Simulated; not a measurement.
**V_O-V_O (F2 centre) (0) in a 64-atom cell of MgO (Fm-3m)**

Wanted: the geometry of V_O-V_O (F2 centre) at charge 0 in MgO (Fm-3m), and the states that it brings. We take a cell of 64 host atoms with 2 O taken out.

Program: an electronic-structure code. Level of theory: plane-wave PAW DFT, PBE; relaxation and single points of a defect supercell. Results are calculated unless marked as measured.

## Step 1: Set-up

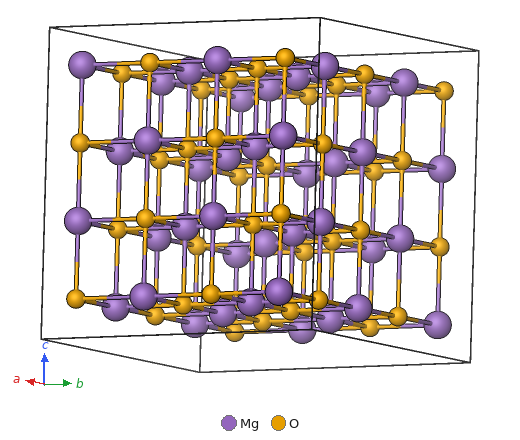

The cell as given, from a free direction (magnesium purple, oxygen orange). Some periodic images of atoms are drawn too.

The cell holds 62 atoms: 32 Mg and 30 O. Its edges and angles: a = 8.507 Å, b = 8.507 Å, c = 8.507 Å, α = 90.0°, β = 90.0°, γ = 90.0°. It derives from MgO (space group Fm-3m). Nearest the centre at fractional (0.250, 0.375, 0.375): Mg18 at 1.50 Å, Mg11 at 1.50 Å, O20 at 2.60 Å, O51 at 2.60 Å, Mg32 at 2.60 Å, Mg24 at 2.60 Å, O13 at 2.60 Å, Mg2 at 2.60 Å.

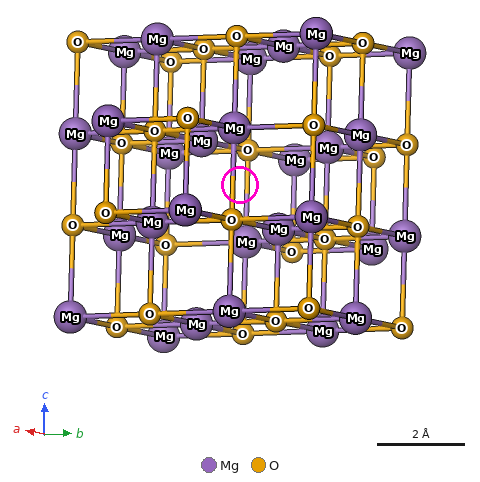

The atoms within 5 Å of the centre. A ring marks the centre wherever it is empty.

As a file:

```xyz
62
Lattice="8.5074 0.0000 0.0000 0.0000 8.5074 0.0000 0.0000 0.0000 8.5074" Properties=species:S:1:pos:R:3 pbc="T T T"
Mg    0.0000    0.0000    0.0000
Mg    0.0000    2.1268    2.1268
Mg    2.1268    0.0000    2.1268
Mg    2.1268    2.1268    0.0000
O     0.0000    0.0000    2.1268
O     0.0000    2.1268    0.0000
O     2.1268    0.0000    0.0000
Mg    0.0000    0.0000    4.2537
Mg    0.0000    2.1268    6.3805
Mg    2.1268    0.0000    6.3805
Mg    2.1268    2.1268    4.2537
O     0.0000    0.0000    6.3805
O     0.0000    2.1268    4.2537
O     2.1268    0.0000    4.2537
O     2.1268    2.1268    6.3805
Mg    0.0000    4.2537    0.0000
Mg    0.0000    6.3805    2.1268
Mg    2.1268    4.2537    2.1268
Mg    2.1268    6.3805    0.0000
O     0.0000    4.2537    2.1268
O     0.0000    6.3805    0.0000
O     2.1268    4.2537    0.0000
O     2.1268    6.3805    2.1268
Mg    0.0000    4.2537    4.2537
Mg    0.0000    6.3805    6.3805
Mg    2.1268    4.2537    6.3805
Mg    2.1268    6.3805    4.2537
O     0.0000    4.2537    6.3805
O     0.0000    6.3805    4.2537
O     2.1268    6.3805    6.3805
Mg    4.2537    0.0000    0.0000
Mg    4.2537    2.1268    2.1268
Mg    6.3805    0.0000    2.1268
Mg    6.3805    2.1268    0.0000
O     4.2537    0.0000    2.1268
O     4.2537    2.1268    0.0000
O     6.3805    0.0000    0.0000
O     6.3805    2.1268    2.1268
Mg    4.2537    0.0000    4.2537
Mg    4.2537    2.1268    6.3805
Mg    6.3805    0.0000    6.3805
Mg    6.3805    2.1268    4.2537
O     4.2537    0.0000    6.3805
O     4.2537    2.1268    4.2537
O     6.3805    0.0000    4.2537
O     6.3805    2.1268    6.3805
Mg    4.2537    4.2537    0.0000
Mg    4.2537    6.3805    2.1268
Mg    6.3805    4.2537    2.1268
Mg    6.3805    6.3805    0.0000
O     4.2537    4.2537    2.1268
O     4.2537    6.3805    0.0000
O     6.3805    4.2537    0.0000
O     6.3805    6.3805    2.1268
Mg    4.2537    4.2537    4.2537
Mg    4.2537    6.3805    6.3805
Mg    6.3805    4.2537    6.3805
Mg    6.3805    6.3805    4.2537
O     4.2537    4.2537    6.3805
O     4.2537    6.3805    4.2537
O     6.3805    4.2537    4.2537
O     6.3805    6.3805    6.3805
```

Screening for the image-charge correction: ε∞ = 3.24, ε0 = 11.19, computed on the host (DFPT, PBE).

The cell's shortest repeat is 8.5 Å.

The run is spin-polarised, with the moment locked to 2 μB.

## Step 2: Geometry, PBE

Each atom starts 0.05 Å or so off its site in a random direction: a symmetric start keeps its symmetry, and would miss off-centre moves and Jahn–Teller distortions. Forces are taken at the zone centre alone. The moment is locked at 2 μB to get this spin state; other moments, where tried, are runs of their own.

Input file q0_M2.relax_smeared/input.yaml:

```yaml
crystal:
  lattice:
    - [4.25369418, 0.0, 0.0]
    - [0.0, 4.25369418, 0.0]
    - [0.0, 0.0, 4.25369418]
  atoms:
    - { symbol: Mg, position: [0.0, 0.0, 0.0] }
    - { symbol: Mg, position: [0.0, 0.5, 0.5] }
    - { symbol: Mg, position: [0.5, 0.0, 0.5] }
    - { symbol: Mg, position: [0.5, 0.5, 0.0] }
    - { symbol: O, position: [0.0, 0.0, 0.5] }
    - { symbol: O, position: [0.0, 0.5, 0.0] }
    - { symbol: O, position: [0.5, 0.0, 0.0] }
    - { symbol: O, position: [0.5, 0.5, 0.5] }
  supercell: [2, 2, 2]
  defects: [{ vacancy: 30 }, { vacancy: 7 }]
basis:
  ecutwfc: 420
  xc_grid: 2
hamiltonian:
  xc: pbe
kpoints:
  mp_grid: { grid: [1, 1, 1] }
magnetization:
  spin_polarized: true
  initial_magnetization: 2
  spin_locking: { lock_magnetization: hard }
scf:
  occupations: { method: fermi_dirac, width: 0.01 }
  max_iter: 80
output:
  forces: true
  charged_corrections:
    epsilon: 3.24
    static_epsilon: 11.19
    defect_position: [0.25, 0.375, 0.375]
relax:
  f_tol: 0.01
  max_steps: 80
  random_displacement: { amplitude: 0.05, seed: 974 }
checkpoint:
  write: "../q0_M2.relax_smeared.run"
  compress: false
  write_wavefunctions: true
  write_every: 100000
```

Run with:

```
$ dft run input.yaml --threads 4 --pin off --max-ram 9420MiB --backend cpu --events-out ev --progress --plain --runs-dir out
```

Numbers of over 12 decimals in the logs are rounded to 6 here.

Log:

```text
[... repeated set-up lines and file paths are left out, and long positions are rounded to six places ...]
Engine: dft, aarch64-unknown-linux-gnu
Pseudopotentials: kind: paw
Pseudopotential: Mg, paw, valence charge 10, recommended cutoff 420 eV (normal), Mg.paw
Pseudopotential: O, paw, valence charge 6, recommended cutoff 420 eV (normal), O.paw
Functional definition: PBE
  parameter kappa = 0.804
  parameter beta = 0.066725
  exchange = pbe_x(kappa = kappa, mu = beta*pi^2/3)
  correlation = pbe_c(beta = beta)
Crystal: 62 atoms, lattice volume = 615.728 Å³
Basis set: ecut = 420 eV, 12053 PW (Γ), exchange–correlation on 120×120×120 points (8 copies of the dense FFT grid, shifted against one another)
Bands: 313, of which v1, the nominal top of the filled ones, is band 250 counted from 1 (249 counted from 0)
Symmetry: 1 space group operations
k-points: 1
Non-local potential: Mg, projectors of the file, l = 0: 3, l = 1: 2, l = 2: 1
Non-local potential: O, projectors of the file, l = 0: 2, l = 1: 2, l = 2: 1
PAW form: soft (Blöchl's): semilocal exchange-correlation on the pseudo side does not see the compensation charge
PAW one-centre angular grid: Mg, 110 points (default); XC on 64 Gauss nodes
PAW one-centre angular grid: O, 110 points (default); XC on 64 Gauss nodes
Initial density: superposition of atomic densities (chi_scale 0.1, normalization cell, long waves kept (reshape's long-wave potential 0.60 eV rms))
Starting moments: Σ|m| = 2 μB on 62 of 62 sites
Initial wavefunctions: pseudopotential atomic-orbital guess
Functional: x = pbe(κ = 0.804, μ = 0.219515), c = pbe(β = 0.066725)
SCF iter   1: F=—  HF=-78668.766314 eV  |F-HF|=—  |Δ(HF+E_count)|=         —  Δρ=3.83e-2 (↑3.33e-2 ↓3.83e-2)  dr2=2.16e1  dr2_m=1.66e-1  M=2.000 μB ∫|m|=2.009 μB  β_m=0.30  ethr=3.10e-3  ⟨swp⟩=6.0  Hψ=2359  notcnv=0  defer=50
preconditioner: auto → Resta (q_TF=auto, 2.635 Å⁻¹)  ε∞=3.5  [insulator: Δε(μ)=0.796 eV  Ē_g=14.893 eV  σ=0.010 eV  W_gap=1.00  n_scr=178 (ndim 8)  ℏωp=23.4 eV  f_vac=0.000  D(μ)=0.00/eV (n_scr^D=0)  ε∞_Penn≈3.5]
spin=Collinear: Resta preconditioning applied to the charge; magnetization (m = ρ↑ − ρ↓) channel mixes plain (no charge-response kernel on spin).
SCF iter   2: F=—  HF=-78666.458096 eV  |F-HF|=—  |Δ(HF+E_count)|=    2.31e0  Δρ=2.63e-2 (↑2.28e-2 ↓2.63e-2)  dr2=1.05e1  dr2_m=8.49e-2  M=2.000 μB ∫|m|=2.010 μB  β_m=0.61  ethr=3.10e-3  ⟨swp⟩=2.0  Hψ=732  notcnv=0  defer=114
SCF iter   3: F=—  HF=-78666.141092 eV  |F-HF|=—  |Δ(HF+E_count)|=   3.17e-1  Δρ=5.28e-3 (↑5.20e-3 ↓5.28e-3)  dr2=3.79e-1  dr2_m=1.15e-3  M=2.000 μB ∫|m|=2.025 μB  β_m=0.66  ethr=2.10e-3  ⟨swp⟩=3.0  Hψ=970  notcnv=0  defer=114
SCF iter   4: F=—  HF=-78666.248064 eV  |F-HF|=—  |Δ(HF+E_count)|=   1.07e-1  Δρ=1.77e-3 (↑1.66e-3 ↓1.77e-3)  dr2=6.98e-2  dr2_m=2.56e-4  M=2.000 μB ∫|m|=2.031 μB  β_m=0.68  ethr=7.58e-5  ⟨swp⟩=2.0  Hψ=875  notcnv=0  defer=115
SCF iter   5: F=—  HF=-78666.263215 eV  |F-HF|=—  |Δ(HF+E_count)|=   1.52e-2  Δρ=4.77e-4 (↑4.44e-4 ↓4.77e-4)  dr2=3.27e-3  dr2_m=2.79e-5  M=2.000 μB ∫|m|=2.034 μB  β_m=0.74  ethr=1.40e-5  ⟨swp⟩=2.0  Hψ=760  notcnv=0  defer=115
SCF iter   6: F=—  HF=-78666.266139 eV  |F-HF|=—  |Δ(HF+E_count)|=   2.92e-3  Δρ=2.23e-4 (↑2.20e-4 ↓2.23e-4)  dr2=7.76e-4  dr2_m=4.25e-6  M=2.000 μB ∫|m|=2.034 μB  β_m=0.73  ethr=6.54e-7  ⟨swp⟩=2.0  Hψ=766  notcnv=0  defer=115
SCF iter   7: F=—  HF=-78666.266226 eV  |F-HF|=—  |Δ(HF+E_count)|=   8.73e-5  Δρ=7.00e-5 (↑6.70e-5 ↓7.00e-5)  dr2=7.58e-5  dr2_m=6.30e-7  M=2.000 μB ∫|m|=2.034 μB  β_m=0.73  ethr=1.55e-7  ⟨swp⟩=2.0  Hψ=756  notcnv=0  defer=115
SCF iter   8: F=—  HF=-78666.266264 eV  |F-HF|=—  |Δ(HF+E_count)|=   3.78e-5  Δρ=1.37e-5 (↑1.30e-5 ↓1.37e-5)  dr2=2.71e-6  dr2_m=7.25e-8  M=2.000 μB ∫|m|=2.034 μB  β_m=0.81  ethr=1.52e-8  ⟨swp⟩=2.0  Hψ=755  notcnv=0  defer=115
SCF iter   9: F=-78666.266267 eV  HF=-78666.266268 eV  |F-HF|=7.92e-7  |Δ(HF+E_count)|=   4.01e-6  Δρ=8.41e-6 (↑8.14e-6 ↓8.41e-6)  dr2=1.24e-6  dr2_m=7.63e-9  M=2.000 μB ∫|m|=2.034 μB  ethr=5.00e-10  ⟨swp⟩=4.0  Hψ=1381  notcnv=0
SCF 1 converged in 9 iterations: F = -78666.266267 eV  dr2 = 1.24e-6
  greatest PAW one-centre occupation: 1.000 electrons in one spin orbital (limit 2), on the Mg atom at site 9 (counted from 0), in its partial waves of l = 0
relax step   1: F+E_penalty+E_count = -78666.26626737 eV  Δ(F+E_penalty+E_count) = +0.000e0 eV  max|allowed force component| = 1.067e0 eV/Å  Δτ_max = 0.0000 Å  (9 SCF iters, dr2 threshold 2.50e-6 eV, accepted)
[... the SCF cycles and remarks between the steps are left out from here to the last step ...]
relax step   2: F+E_penalty+E_count = -78667.02026290 eV  Δ(F+E_penalty+E_count) = -7.540e-1 eV  max|allowed force component| = 6.303e-1 eV/Å  Δτ_max = 0.0766 Å  (5 SCF iters, dr2 threshold 7.12e-5 eV, accepted)
relax step   3: F+E_penalty+E_count = -78667.37073095 eV  Δ(F+E_penalty+E_count) = -3.505e-1 eV  max|allowed force component| = 4.118e-2 eV/Å  Δτ_max = 0.0638 Å  (6 SCF iters, dr2 threshold 2.48e-5 eV, accepted)
relax step   4: F+E_penalty+E_count = -78667.37233169 eV  Δ(F+E_penalty+E_count) = -1.601e-3 eV  max|allowed force component| = 7.733e-3 eV/Å  Δτ_max = 0.0059 Å  (6 SCF iters, dr2 threshold 1.06e-7 eV, accepted)
iter 1 solved again at ethr=6.75e-12 eV; its pass at ethr=3.10e-3 eV (dr2=3.38e-8 eV) is discarded
SCF iter   1: F=—  HF=-78667.372332 eV  |F-HF|=—  |Δ(HF+E_count)|=         —  Δρ=1.38e-6 (↑1.38e-6 ↓1.37e-6)  dr2=3.38e-8  dr2_m=5.22e-10  M=2.000 μB ∫|m|=2.033 μB  β_m=0.30  ethr=6.75e-12  ⟨swp⟩=1.0  Hψ=1734  notcnv=0  defer=116
SCF iter   2: F=-78667.372332 eV  HF=-78667.372332 eV  |F-HF|=1.32e-9  |Δ(HF+E_count)|=   3.62e-9  Δρ=6.38e-7 (↑5.89e-7 ↓6.38e-7)  dr2=6.60e-9  dr2_m=3.60e-10  M=2.000 μB ∫|m|=2.033 μB  ethr=6.75e-12  ⟨swp⟩=3.0  Hψ=1175  notcnv=0
SCF 5 converged in 2 iterations: F = -78667.372332 eV  dr2 = 6.60e-9
relax step   5: F+E_penalty+E_count = -78667.37233170 eV  Δ(F+E_penalty+E_count) = -1.628e-8 eV  max|allowed force component| = 7.732e-3 eV/Å  Δτ_max = 0.0000 Å  (2 SCF iters, accepted)
NSCF: frozen V_eff on 1 k-points
the band table was solved once a step of the walk had ended and its energy, with any forces and stress, was formed, with the checks that follow a solve (2204 applications of the Hamiltonian). They found nothing against the state; [...]
SCF converged after 2 iterations
Magnetization: 2.0000 μB (251.0000 up, 249.0000 down)
Absolute magnetization: 2.0323 μB (∫|ρ↑−ρ↓|, with the PAW one-centre terms)
Spin contamination: 0.0052 ħ² per cell (⟨S²⟩ above its minimum at these occupations)
Per-site moments (μB) at R_I (Å): [(0.00515044, 0.876709), (0.0083086, 0.855296), (0.012182, 0.856808), [... 59 left out ...]
Free energy (F): -78667.372332 eV
Harris-Foulkes:  -78667.372332 eV  (|F-HF|=1.32e-9)
Internal energy: -78667.372332 eV  (E = F + TS)
E sigma→0 (E₀):  -78667.372332 eV
Fermi energy:    11.659845 (↑ 12.928733, ↓ 10.185654) eV
--- Per-component energies (eV) ---
  E_band       = -9676.942058
  E_kinetic    = 7810.072557
  E_local      = -52706.630688  (includes V_loc(G=0)·N_el)
  E_nonlocal   = 4475.553934
  E_hartree    = 18398.977091
  E_xc         = -3212.108510
  E_vxc        = -4116.480796  (∫ρ·V_xc dr)
  E_paw        = -14087.292524  (= ΣΔE_a)
  E_vpaw       = -1937.484969  (= ΣTr[D̂ρ^β])
  E_aug_tail   = 0.073929  (compensation charges beyond the density's cutoff)
  E_ewald      = -39346.018120
  E_smearing   = -0.000000  (= −TS)
  E_closure    = -0.000000  (closes the sum)
  Σ components = -78667.372332   (vs F -78667.372332, Δ=0.00e0)
--- Forces (eV/Å), atoms counted from 1 ---
  atom   1  Mg     0.00182057     0.00033660    -0.00064030
  atom   2  Mg     0.00143121    -0.00326953     0.00066380
  [... 8 atoms left out ...]
  atom  11  Mg    -0.00402153    -0.00598544     0.00289340
  [... 1 atom left out ...]
  atom  13  O      0.00421105     0.00319687    -0.00282844
  [... 4 atoms left out ...]
  atom  18  Mg     0.00342771     0.00426939    -0.00229455
  [... 1 atom left out ...]
  atom  20  O      0.00773049    -0.00446261     0.00221646
  [... 3 atoms left out ...]
  atom  24  Mg     0.00016162     0.00022172     0.00278366
  [... 7 atoms left out ...]
  atom  32  Mg    -0.00002505    -0.00156131    -0.00223578
  [... 11 atoms left out ...]
  atom  44  O     -0.00517802     0.00517089    -0.00358431
  [... 6 atoms left out ...]
  atom  51  O     -0.00642110    -0.00403371     0.00483577
  [... 3 atoms left out ...]
  atom  55  Mg     0.00139770     0.00352964    -0.00206739
  [... 7 atoms left out ...]
  max |Σ_I F_I| component: 4.24e-4 eV/Å
--- Band table (eV) ---
  k-point 0 ↑: bands = ["-64.9745", "-64.9736", "-64.9724", "-64.9715", [... 305 left out ...] "19.3058", "19.3417", "19.3648", "19.4028"]
  k-point 0 ↓: bands = ["-64.9630", "-64.9619", "-64.9617", "-64.9612", [... 305 left out ...] "19.4088", "19.4144", "19.4372", "19.4699"]
--- Relaxed structure (5 steps of the walk, 5 accepted, 0 SCFs on fresh bases) ---
  F+E_penalty+E_count = -78667.37233170 eV   max|allowed force component| = 7.732e-3 eV/Å
  atoms:
    - { symbol: Mg, position: [-0.000444, -0.000556, 0.000195] }
    - { symbol: Mg, position: [-0.006517, 0.250426, 0.251130] }
    [... 8 atoms left out ...]
    - { symbol: Mg, position: [0.249798, 0.246561, 0.502892] }
    [... 1 atom left out ...]
    - { symbol: O, position: [-0.001626, 0.249287, 0.500112] }
    [... 4 atoms left out ...]
    - { symbol: Mg, position: [0.249698, 0.502124, 0.247254] }
    [... 1 atom left out ...]
    - { symbol: O, position: [-0.001689, 0.499400, 0.250022] }
    [... 3 atoms left out ...]
    - { symbol: Mg, position: [-0.006499, 0.498264, 0.498986] }
    [... 7 atoms left out ...]
    - { symbol: Mg, position: [0.505995, 0.250413, 0.251161] }
    [... 11 atoms left out ...]
    - { symbol: O, position: [0.501147, 0.249255, 0.500136] }
    [... 6 atoms left out ...]
    - { symbol: O, position: [0.501159, 0.499388, 0.250004] }
    [... 3 atoms left out ...]
    - { symbol: Mg, position: [0.505970, 0.498232, 0.499034] }
    [... 7 atoms left out ...]
```

Elapsed: 34 s, on 4 threads of Arm Neoverse V1, shared host; peak memory 1.4 GiB; 2.2 min of CPU time.

Relaxation path:

```csv
step,energy less that of the first step (eV),largest force component (eV/Å)
1,0.0000,1.0670
2,-0.7540,0.6303
3,-1.1045,0.0412
4,-1.1061,0.0077
5,-1.1061,0.0077
```

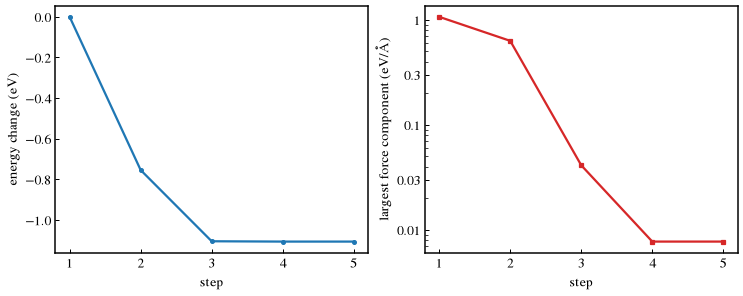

Energy and largest force along the relaxation.

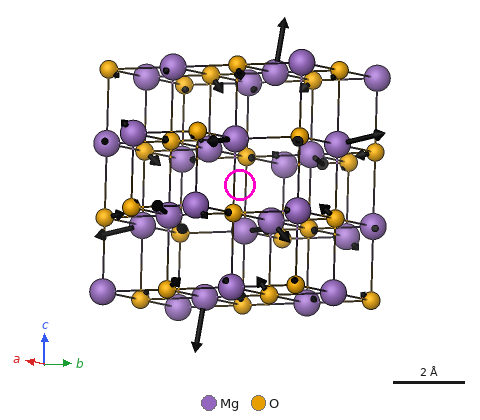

Displacements in the relaxation from the typed sites near the centre, exaggerated, the mean shift taken out; the longest in the cell stands for 0.07 Å. A ring marks the centre wherever it is empty.

The atoms that moved most (Å, from the sites as typed, ahead of the random displacement, the mean shift of all atoms taken out):

```csv
atom,dx,dy,dz,length
Mg27,0.000,0.072,0.013,0.073
Mg3,0.000,-0.072,-0.013,0.073
Mg4,0.000,-0.012,-0.072,0.073
Mg26,0.000,0.012,0.072,0.073
Mg2,-0.053,0.009,0.009,0.055
Mg32,0.053,0.009,0.009,0.055
Mg24,-0.053,-0.009,-0.009,0.055
Mg55,0.053,-0.009,-0.009,0.054
```

The largest force component ends at 0.0077 eV/Å, within the tolerance of 0.01 eV/Å. The energy fell by 1.11 eV, counted from the randomly displaced start.

The atoms nearest to the centre after the run:

```csv
atom,distance (Å)
Mg18,1.533
Mg11,1.542
O51,2.611
O20,2.614
O44,2.616
O13,2.619
Mg55,2.637
Mg24,2.641
Mg32,2.641
Mg2,2.645
```

(Part 1 of 2 ends here.)

[Logs are printed without paths, hosts, clocks, repeated set-up lines and the standing remarks that a program may print on its own settings, such as how far it seeks lower states.]

[Hosts, paths, dates, database ids (printed as entryN), source tags and the programs' standing remarks are cut or masked in the printed files.]

[A defect's name tells the site on which it was built; relaxed atoms can leave that site.]

[For some hosts the program warned that the k-mesh of the response run may be too coarse for force constants and the static dielectric constant; such warnings are not shown here.]
